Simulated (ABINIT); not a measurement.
# Electron bands of MgH₂

MgH₂, tetragonal, space group P4₂/mnm (No. 136), a = 4.517 Å and c = 3.020 Å. These bands were computed with PBE in ABINIT (a plane-wave cutoff of 1034 eV). Dots are the computed points. Zero is the top of the valence band.

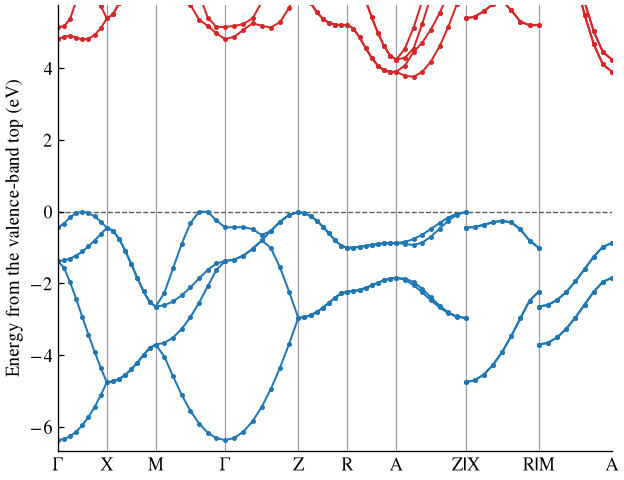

## Exercises

1. Where on the path does the valence band peak?
2. Where is the bottom of the conduction band?
3. Is the gap on this path direct, and how large is it?

## Answers

1. Between X and Γ (about 50 % of the way from X). Another maximum, between Γ and M (about 38 % of the way from Γ), lies only 3 meV lower.
2. Between A and Z (about 25 % of the way from A).
3. Indirect, 3.76 eV; the smallest vertical gap is 4.52 eV.

PBE as a rule gives too small a gap, so the measured one is probably larger.

Wall times in the study that this comes from, which may hold more runs than are used here (ABINIT, PBE, MgH2, 6 atoms, cutoff 38 Ha), all on 8 MPI ranks of Arm Neoverse V1, shared host:

| run | k-mesh | wall time |
| --- | --- | --- |
| SCF | 4×4×6 | 7.6 s |
| bands | – | 9.5 s |

Each time is that of one step. Some steps read the files of earlier runs, which need not all be listed here.
